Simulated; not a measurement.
# Electron bands of TiS₂, by element

TiS₂ in the trigonal space group P3̄m1, with a = 3.412 Å and c = 5.695 Å. Computed with PBE (a plane-wave cutoff of 420 eV and 12 × 12 × 6 k-points). The size of the dots shows how much of each state lies on each element, as shares of the weight projected on atoms.

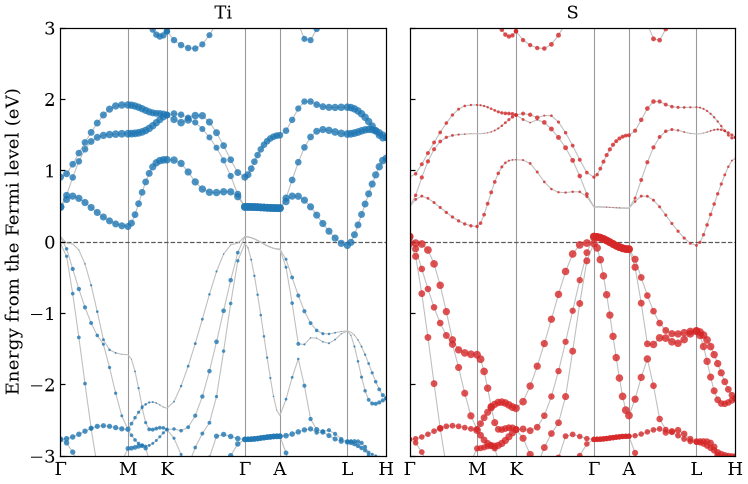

Within 0.3 eV of the Fermi level the states on these lines have 78 % of their weight on S and 22 % on Ti.

Measured cost: 0.83 s on 8 threads of AMD EPYC 9B45 (Zen 5), shared host (SCF, bands and DOS, PBE, TiS2, 3 atoms, k-mesh 12×12×6, cutoff 420 eV, dense mesh 12×12×8).
